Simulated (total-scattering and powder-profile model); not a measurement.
# VO₂: G(r) from the crystal structure

VO₂, monoclinic, space group P2₁/c (No. 14), a = 5.356 Å, b = 4.525 Å, c = 5.382 Å and β = 115.2°. G(r) = 4πr(ρ(r) − ρ₀) was simulated for X-rays from the atoms' positions and thermal motion, cut at Q = 22 Å⁻¹ as a measurement would be.

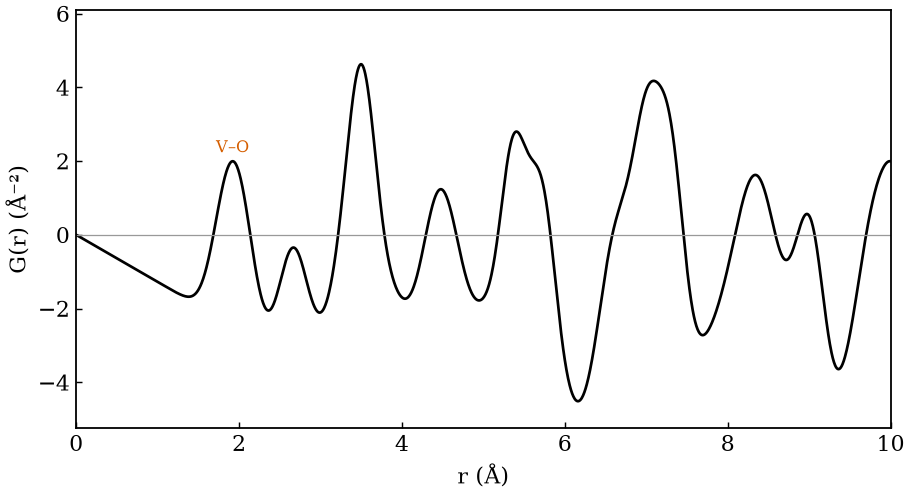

The first peak, at 1.92 Å, comes from V–O pairs: in the structure V has six O neighbours at 1.76 to 2.09 Å. Next come O–O pairs at 2.60 to 2.91 Å and V–V pairs at 2.61 Å. With X-rays a pair counts by the product of its electrons: V–V weighs 8.3 times as much as O–O. Below the first distance there are no pairs, so G(r) falls along −4πρ₀r, here with ρ₀ = 0.102 atoms/Å³.

```
pair  distance (Å)  neighbours per first atom
 V–O  1.76 to 2.09                          6
 O–O  2.60 to 2.91                         11
 V–V          2.61                          1
 V–V          3.17                          1
 O–O  3.20 to 3.30                          2
 V–O  3.24 to 3.63                          8
 V–V  3.40 to 3.64                          8
```
